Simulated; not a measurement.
# Structure of GdSi

GdSi in the orthorhombic space group Pnma, a = 7.997 Å, b = 3.875 Å and c = 5.762 Å. The picture shows the structure after relaxing cell and atoms with PBE.

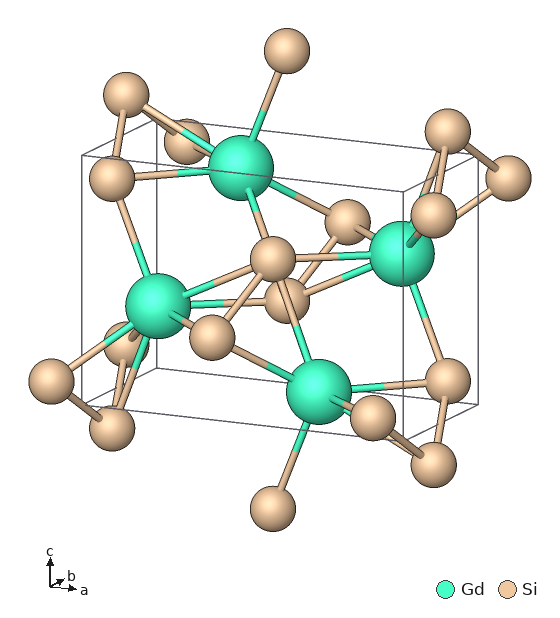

The frame is the conventional cell. Atoms beyond the cell are drawn where they complete the neighbours of those inside.

Each Gd has seven Si neighbours, five at 2.99–3.04 Å and two at 3.16–3.17 Å. Each Si is bound to seven Gd and two Si. The bonds link all atoms into one three-dimensional net.

The conventional cell holds 4 formula units in 178.6 Å³, which makes a density of 6.89 g/cm³. Whether GdSi takes this structure at room conditions isn't tested here.

Run time: 3.2 min on 4 threads of Arm Neoverse V1, shared host (cell relaxation, PBE, spin-polarised, GdSi, 8 atoms, k-mesh 5×10×7, cutoff 420 eV).
